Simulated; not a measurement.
Geometry relaxation of Al₉N (part 1 of 2)

Al₉N (slab, 10 atoms in the cell), computed with DFT PBEsol, scalar-relativistic, plane waves, PAW, PAW set soft_1, no spin polarisation.

The structure derives from a Materials Project entry. The input holds or restrains some coordinates. Forces given for the steps count only the free coordinates.

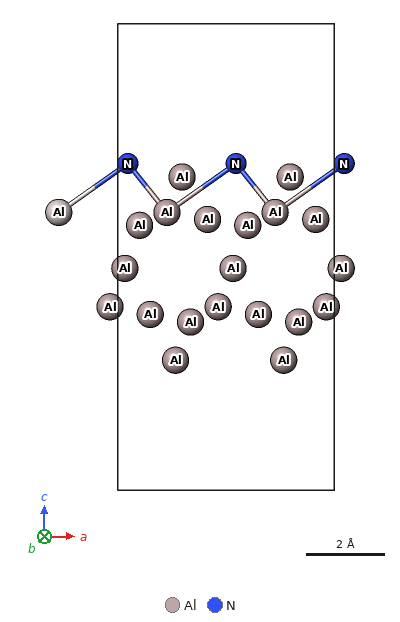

**Figure 1.** The input geometry (ball-and-stick view of the 2 × 1 repeat of the cell, with the vacuum cut short, along the b axis; neighbours outside the cell are drawn fainter). An atom can appear more than once, as a periodic image.

### Results in brief

- outcome: converged under the restraints of the input
- electrons treated: 32
- free energy: −5094.1601 eV
- work function, top face: 5.30 eV
- work function, bottom face: 4.29 eV
- Fermi energy: −1.178 eV
- gap on the k-point mesh: none (metallic)
- final volume: 553.70 Å³
- work function (upper face): 5.30 eV
- largest force (length of the vector) at the end, held atoms and coordinates included: 2.841 eV/Å
- hardware: 1 thread of Arm Neoverse N1, 98 GiB of memory available, shared host
- wall time: 2.6 min
- peak memory: 0.6 GiB

### Remarks

The program warns: the PAW datasets were made with another functional.

### The input
```yaml
crystal:
  lattice:
    - [2.8360890836, 0.0, 0.0]
    - [-1.4180445418, 9.6401013232, 0.0]
    - [0.0, 0.0, 20.2523775136]
  atoms:
    - { symbol: Al, position: [0.5324569575, 0.064913915, 0.1975076752] }
    - { symbol: Al, position: [0.6709806898, 0.3419613796, 0.2463716781] }
    - { symbol: Al, position: [0.2986854362, 0.5973708725, 0.2561444786] }
    - { symbol: Al, position: [0.9263901827, 0.8527803654, 0.2659172793] }
    - { symbol: Al, position: [0.0640247854, 0.1277465523, 0.3150759955] }
    - { symbol: Al, position: [0.200084031, 0.4041004175, 0.3702277332] }
    - { symbol: Al, position: [0.8287416372, 0.659476563, 0.377830523] }
    - { symbol: Al, position: [0.4529560437, 0.9112537656, 0.3867831574] }
    - { symbol: Al, position: [0.5925587481, 0.1816395522, 0.4321654338] }
    - { symbol: "N", position: [1.0925587481, 0.9316395522, 0.4494074337] }
basis:
  ecutwfc: 420
kpoints:
  mp_grid: { grid: [9, 3, 1] }
hamiltonian:
  xc: pbesol
  pseudopotentials: { kind: paw, paw: { folder: soft_1 } }
scf:
  occupations: { method: gaussian, width: 0.1 }
output:
  forces: true
  eigenvalues: true
relax:
  adjacent_minimum: "off"
  f_tol: 0.025
  max_steps: 16
  constraints: [{ sites: [0, 1, 2, 3, 4, 5, 6, 7, 8] }, { sites: [9], fix: xy }]
efield:
  axis: 3
  dipole_correction: true
  ramp_width: 0.04
```

Launch command:
```bash
dft run input.yaml --threads 1 --pin off --max-ram 3072MiB --backend cpu --events-out ev --progress --plain --runs-dir out
```

### Log
```
Warning: [file] the record states the generating functional pbe (its physics header spells it `PBE`), which answers neither for hamiltonian.xc's functional nor for the pbesol family's — results may be inconsistent (PPs are generated against a specific XC)
Warning: [file] the record states the generating functional pbe (its physics header spells it `PBE`), which answers neither for hamiltonian.xc's functional nor for the pbesol family's — results may be inconsistent (PPs are generated against a specific XC)
Engine: dft, aarch64-unknown-linux-gnu
Pseudopotentials: kind: paw
Pseudopotential: Al, paw, valence charge 3, recommended cutoff 420 eV (normal), [file]
Pseudopotential: N, paw, valence charge 5, recommended cutoff 420 eV (normal), [file]
Functional definition: PBEsol
  exchange = pbesol_x
  correlation = pbesol_c
Crystal: 10 atoms, lattice volume = 553.704 Å³
Basis set: ecut = 420 eV, 10843 PW (Γ), exchange–correlation on 40×144×288 points (8 copies of the dense FFT grid, shifted against one another)
Bands: 26, of which v1, the nominal top of the filled ones, is band 16 counted from 1 (15 counted from 0)
Symmetry: 1 space group operations
Space group: P1 (ITA 1), of the structure as read, at distance tolerance 8.2e-5 Å
k-points: 14 of 27 (time reversal used)
Non-local potential: Al, projectors of the file, l = 0: 2, l = 1: 2, l = 2: 1
Non-local potential: N, projectors of the file, l = 0: 2, l = 1: 2, l = 2: 1
PAW form: soft (Blöchl's): semilocal exchange-correlation on the pseudo side does not see the compensation charge
PAW frozen core: Al, regenerated for the run's functional, and the local potential with it (the file was generated under x = pbe(κ = 0.804, μ = 0.2195149727645171), c = pbe(β = 0.06672455060314922))
PAW frozen core: N, regenerated for the run's functional, and the local potential with it (the file was generated under x = pbe(κ = 0.804, μ = 0.2195149727645171), c = pbe(β = 0.06672455060314922))
PAW one-centre angular grid: Al, 110 points (default); XC on 64 Gauss nodes
PAW one-centre angular grid: N, 110 points (default); XC on 64 Gauss nodes
Initial density: superposition of atomic densities (neutral atoms: chi_scale 0, normalization atom)
Initial wavefunctions: pseudopotential atomic-orbital guess
Functional: x = pbesol(κ = 0.804, μ = 0.12345679012345678), c = pbesol(β = 0.046)
SCF iter   1: F=—  HF=-5099.645488 eV  |F-HF|=—  |Δ(HF+E_count)|=         —  Δρ=4.57e-2  dr2=3.31e1  ethr=3.10e-3  p=0.000 e·Å  D=5.00e-8 V/Å  ΔV_dip=-0.00 eV  dr2_dipole=3.02e0  V_vac-E_F(+/−)=6.59/6.59 eV  ⟨swp⟩=8.8  Hψ=2506  notcnv=0  defer=1
efield: sawtooth ramp at fractional position 0.8035 (placed from the atoms, in the widest stretch of the axis that holds none; the zero of the levels goes with the place), width 0.0400; the density the first Hamiltonian is built on has a dipole p = 0.000 e·Å; the dipole correction subtracts the counter field D = 5.00e-8 V/Å, which shifts the + side's vacuum level by -0.00 eV against the − side's; the planar-averaged density in the ramp window peaks in size at 5.4e-7 e/Å³
preconditioner: auto → LDOS  [metal: Δε(μ)=0.065 eV  Ē_g=6.520 eV  σ=0.100 eV  W_gap=0.35  n_scr=46 (ndim 8)  ℏωp=8.6 eV  f_vac=0.549  D(μ)=4.76/eV (n_scr^D=22)  β→1.0]
SCF iter   2: F=—  HF=-5096.825591 eV  |F-HF|=—  |Δ(HF+E_count)|=    2.82e0  Δρ=5.51e-2  dr2=4.96e1  ethr=3.10e-3  p=-0.211 e·Å  D=-6.89e-2 V/Å  ΔV_dip=1.40 eV  dr2_dipole=6.38e0  V_vac-E_F(+/−)=5.02/3.63 eV  ⟨swp⟩=4.4  Hψ=1191  notcnv=0  defer=40
SCF iter   3: F=—  HF=-5094.495308 eV  |F-HF|=—  |Δ(HF+E_count)|=    2.33e0  Δρ=1.25e-2  dr2=3.84e0  ethr=3.10e-3  p=-0.076 e·Å  D=-2.49e-2 V/Å  ΔV_dip=0.50 eV  dr2_dipole=5.44e-1  V_vac-E_F(+/−)=5.44/4.94 eV  ⟨swp⟩=3.1  Hψ=882  notcnv=0  defer=47
SCF iter   4: F=—  HF=-5094.141211 eV  |F-HF|=—  |Δ(HF+E_count)|=   3.54e-1  Δρ=5.84e-3  dr2=6.79e-1  ethr=3.10e-3  p=-0.121 e·Å  D=-3.94e-2 V/Å  ΔV_dip=0.80 eV  dr2_dipole=8.82e-2  V_vac-E_F(+/−)=5.34/4.54 eV  ⟨swp⟩=1.9  Hψ=473  notcnv=0  defer=43
SCF iter   5: F=—  HF=-5094.111388 eV  |F-HF|=—  |Δ(HF+E_count)|=   2.98e-2  Δρ=3.79e-3  dr2=1.62e-1  ethr=2.12e-3  p=-0.141 e·Å  D=-4.62e-2 V/Å  ΔV_dip=0.94 eV  dr2_dipole=1.33e-2  V_vac-E_F(+/−)=5.24/4.31 eV  ⟨swp⟩=1.3  Hψ=374  notcnv=0  defer=43
SCF iter   6: F=—  HF=-5094.104189 eV  |F-HF|=—  |Δ(HF+E_count)|=   7.20e-3  Δρ=1.51e-3  dr2=4.64e-2  ethr=5.06e-4  p=-0.150 e·Å  D=-4.89e-2 V/Å  ΔV_dip=0.99 eV  dr2_dipole=7.49e-3  V_vac-E_F(+/−)=5.28/4.29 eV  ⟨swp⟩=1.2  Hψ=410  notcnv=0  defer=40
SCF iter   7: F=—  HF=-5094.101692 eV  |F-HF|=—  |Δ(HF+E_count)|=   2.50e-3  Δρ=4.94e-4  dr2=6.04e-4  ethr=1.45e-4  p=-0.144 e·Å  D=-4.72e-2 V/Å  ΔV_dip=0.96 eV  dr2_dipole=2.51e-5  V_vac-E_F(+/−)=5.28/4.32 eV  ⟨swp⟩=1.7  Hψ=377  notcnv=0  defer=40
SCF iter   8: F=—  HF=-5094.101380 eV  |F-HF|=—  |Δ(HF+E_count)|=   3.12e-4  Δρ=1.64e-4  dr2=6.30e-4  ethr=1.89e-6  p=-0.144 e·Å  D=-4.69e-2 V/Å  ΔV_dip=0.95 eV  dr2_dipole=1.08e-4  V_vac-E_F(+/−)=5.27/4.32 eV  ⟨swp⟩=2.1  Hψ=555  notcnv=0  defer=40
SCF iter   9: F=-5094.101346 eV  HF=-5094.101352 eV  |F-HF|=5.79e-6  |Δ(HF+E_count)|=   2.82e-5  Δρ=2.87e-5  dr2=9.54e-6  ethr=4.88e-8  p=-0.143 e·Å  D=-4.66e-2 V/Å  ΔV_dip=0.94 eV  dr2_dipole=6.39e-7  V_vac-E_F(+/−)=5.26/4.32 eV  ⟨swp⟩=18.9  Hψ=2826  notcnv=0
SCF 1 converged in 9 iterations: F = -5094.101346 eV  dr2 = 9.54e-6
  greatest PAW one-centre occupation: 0.830 electrons in one spin orbital (limit 2), on the N atom at site 9 (counted from 0), in its partial waves of l = 0
relax step   1: F+E_penalty+E_count = -5094.10134606 eV  Δ(F+E_penalty+E_count) = +0.000e0 eV  max|allowed force component| = 1.432e0 eV/Å  Δτ_max = 0.0000 Å  (9 SCF iters, dr2 threshold 1.56e-5 eV, accepted)
Initial density: handed on by an earlier stage of this run
Initial wavefunctions: those handed on with the density
iter 1 solved again at ethr=4.18e-4 eV; its pass at ethr=3.10e-3 eV (dr2=1.34e-1 eV) is discarded
SCF iter   1: F=—  HF=-5094.146121 eV  |F-HF|=—  |Δ(HF+E_count)|=         —  Δρ=3.15e-3  dr2=1.30e-1  ethr=4.18e-4  p=-0.143 e·Å  D=-4.66e-2 V/Å  ΔV_dip=0.94 eV  dr2_dipole=1.10e-2  V_vac-E_F(+/−)=5.23/4.28 eV  ⟨swp⟩=1.0  Hψ=1118  notcnv=0  defer=39
efield: sawtooth ramp at fractional position 0.8035 (handed on by an earlier solve), width 0.0400; the density the first Hamiltonian is built on has a dipole p = -0.143 e·Å; the dipole correction subtracts the counter field D = -4.66e-2 V/Å, which shifts the + side's vacuum level by +0.94 eV against the − side's; the planar-averaged density in the ramp window peaks in size at 6.9e-7 e/Å³
preconditioner: auto → LDOS  [metal: Δε(μ)=0.072 eV  Ē_g=6.400 eV  σ=0.100 eV  W_gap=0.39  n_scr=46 (ndim 8)  ℏωp=8.9 eV  f_vac=0.576  D(μ)=3.44/eV (n_scr^D=16)  β→1.0]
SCF iter   2: F=—  HF=-5094.135480 eV  |F-HF|=—  |Δ(HF+E_count)|=   1.06e-2  Δρ=1.21e-3  dr2=1.76e-2  ethr=4.07e-4  p=-0.145 e·Å  D=-4.75e-2 V/Å  ΔV_dip=0.96 eV  dr2_dipole=1.39e-3  V_vac-E_F(+/−)=5.28/4.32 eV  ⟨swp⟩=1.1  Hψ=324  notcnv=0  defer=39
SCF iter   3: F=—  HF=-5094.136799 eV  |F-HF|=—  |Δ(HF+E_count)|=   1.32e-3  Δρ=3.09e-4  dr2=1.20e-3  ethr=5.49e-5  p=-0.145 e·Å  D=-4.74e-2 V/Å  ΔV_dip=0.96 eV  dr2_dipole=7.07e-5  V_vac-E_F(+/−)=5.27/4.31 eV  ⟨swp⟩=2.6  Hψ=547  notcnv=0  defer=39
SCF iter   4: F=-5094.136716 eV  HF=-5094.136760 eV  |F-HF|=4.43e-5  |Δ(HF+E_count)|=   3.87e-5  Δρ=6.96e-5  dr2=6.75e-5  ethr=3.13e-7  p=-0.146 e·Å  D=-4.76e-2 V/Å  ΔV_dip=0.96 eV  dr2_dipole=6.22e-6  V_vac-E_F(+/−)=5.27/4.31 eV  ⟨swp⟩=12.6  Hψ=2332  notcnv=0
SCF 2 converged in 4 iterations: F = -5094.136716 eV  dr2 = 6.75e-5
relax step   2: F+E_penalty+E_count = -5094.13671605 eV  Δ(F+E_penalty+E_count) = -3.537e-2 eV  max|allowed force component| = 8.949e-1 eV/Å  Δτ_max = 0.0306 Å  (4 SCF iters, dr2 threshold 1.00e-4 eV, accepted)
iter 1 solved again at ethr=7.94e-4 eV; its pass at ethr=3.10e-3 eV (dr2=2.54e-1 eV) is discarded
SCF iter   1: F=—  HF=-5094.180700 eV  |F-HF|=—  |Δ(HF+E_count)|=         —  Δρ=4.39e-3  dr2=2.44e-1  ethr=7.94e-4  p=-0.146 e·Å  D=-4.76e-2 V/Å  ΔV_dip=0.96 eV  dr2_dipole=2.00e-2  V_vac-E_F(+/−)=5.22/4.26 eV  ⟨swp⟩=1.0  Hψ=1159  notcnv=0  defer=42
efield: sawtooth ramp at fractional position 0.8035 (handed on by an earlier solve), width 0.0400; the density the first Hamiltonian is built on has a dipole p = -0.146 e·Å; the dipole correction subtracts the counter field D = -4.76e-2 V/Å, which shifts the + side's vacuum level by +0.96 eV against the − side's; the planar-averaged density in the ramp window peaks in size at 6.4e-7 e/Å³
preconditioner: auto → LDOS  [metal: Δε(μ)=0.081 eV  Ē_g=6.375 eV  σ=0.100 eV  W_gap=0.42  n_scr=46 (ndim 8)  ℏωp=8.9 eV  f_vac=0.576  D(μ)=3.32/eV (n_scr^D=16)  β→1.0]
SCF iter   2: F=—  HF=-5094.160450 eV  |F-HF|=—  |Δ(HF+E_count)|=   2.02e-2  Δρ=1.81e-3  dr2=3.96e-2  ethr=7.63e-4  p=-0.152 e·Å  D=-4.96e-2 V/Å  ΔV_dip=1.00 eV  dr2_dipole=2.93e-3  V_vac-E_F(+/−)=5.31/4.31 eV  ⟨swp⟩=2.3  Hψ=488  notcnv=0  defer=42
SCF iter   3: F=—  HF=-5094.160075 eV  |F-HF|=—  |Δ(HF+E_count)|=   3.75e-4  Δρ=3.20e-4  dr2=1.06e-3  ethr=1.24e-4  p=-0.151 e·Å  D=-4.93e-2 V/Å  ΔV_dip=1.00 eV  dr2_dipole=4.26e-5  V_vac-E_F(+/−)=5.29/4.29 eV  ⟨swp⟩=1.7  Hψ=490  notcnv=0  defer=42
SCF iter   4: F=—  HF=-5094.160058 eV  |F-HF|=—  |Δ(HF+E_count)|=   1.74e-5  Δρ=6.77e-5  dr2=6.30e-5  ethr=3.30e-6  p=-0.152 e·Å  D=-4.96e-2 V/Å  ΔV_dip=1.00 eV  dr2_dipole=6.92e-6  V_vac-E_F(+/−)=5.30/4.29 eV  ⟨swp⟩=2.1  Hψ=518  notcnv=0  defer=42
SCF iter   5: F=-5094.160071 eV  HF=-5094.160069 eV  |F-HF|=1.98e-6  |Δ(HF+E_count)|=   1.09e-5  Δρ=1.17e-5  dr2=9.31e-7  ethr=1.56e-7  p=-0.152 e·Å  D=-4.96e-2 V/Å  ΔV_dip=1.00 eV  dr2_dipole=5.09e-8  V_vac-E_F(+/−)=5.30/4.29 eV  ⟨swp⟩=14.8  Hψ=2194  notcnv=0
SCF 3 converged in 5 iterations: F = -5094.160071 eV  dr2 = 9.31e-7
  greatest PAW one-centre occupation: 0.831 electrons in one spin orbital (limit 2), on the N atom at site 9 (counted from 0), in its partial waves of l = 0
relax step   3: F+E_penalty+E_count = -5094.16007075 eV  Δ(F+E_penalty+E_count) = -2.335e-2 eV  max|allowed force component| = 9.845e-3 eV/Å  Δτ_max = 0.0531 Å  (5 SCF iters, dr2 threshold 5.01e-5 eV, accepted)
iter 1 solved again at ethr=2.87e-9 eV; its pass at ethr=3.10e-3 eV (dr2=9.20e-7 eV) is discarded
SCF iter   1: F=—  HF=-5094.160060 eV  |F-HF|=—  |Δ(HF+E_count)|=         —  Δρ=1.17e-5  dr2=9.20e-7  ethr=2.87e-9  p=-0.152 e·Å  D=-4.96e-2 V/Å  ΔV_dip=1.00 eV  dr2_dipole=4.89e-8  V_vac-E_F(+/−)=5.30/4.29 eV  ⟨swp⟩=1.0  Hψ=1064  notcnv=0
efield: sawtooth ramp at fractional position 0.8035 (handed on by an earlier solve), width 0.0400; the density the first Hamiltonian is built on has a dipole p = -0.152 e·Å; the dipole correction subtracts the counter field D = -4.96e-2 V/Å, which shifts the + side's vacuum level by +1.00 eV against the − side's; the planar-averaged density in the ramp window peaks in size at 5.6e-7 e/Å³
preconditioner: auto → LDOS  [metal: Δε(μ)=0.068 eV  Ē_g=6.334 eV  σ=0.100 eV  W_gap=0.37  n_scr=46 (ndim 8)  ℏωp=8.9 eV  f_vac=0.576  D(μ)=3.81/eV (n_scr^D=16)  β→1.0]
SCF iter   2: F=—  HF=-5094.160071 eV  |F-HF|=—  |Δ(HF+E_count)|=   1.12e-5  Δρ=4.54e-6  dr2=4.07e-7  ethr=2.87e-9  p=-0.152 e·Å  D=-4.96e-2 V/Å  ΔV_dip=1.00 eV  dr2_dipole=8.26e-9  V_vac-E_F(+/−)=5.30/4.29 eV  ⟨swp⟩=2.0  Hψ=548  notcnv=0
SCF iter   3: F=-5094.160071 eV  HF=-5094.160071 eV  |F-HF|=3.85e-8  |Δ(HF+E_count)|=   1.14e-7  Δρ=1.42e-6  dr2=3.35e-8  ethr=3.13e-10  p=-0.152 e·Å  D=-4.96e-2 V/Å  ΔV_dip=1.00 eV  dr2_dipole=3.75e-10  V_vac-E_F(+/−)=5.30/4.29 eV  ⟨swp⟩=7.2  Hψ=1601  notcnv=0
SCF 4 converged in 3 iterations: F = -5094.160071 eV  dr2 = 3.35e-8
relax step   4: F+E_penalty+E_count = -5094.16007131 eV  Δ(F+E_penalty+E_count) = -5.622e-7 eV  max|allowed force component| = 9.848e-3 eV/Å  Δτ_max = 0.0000 Å  (3 SCF iters, accepted)
```
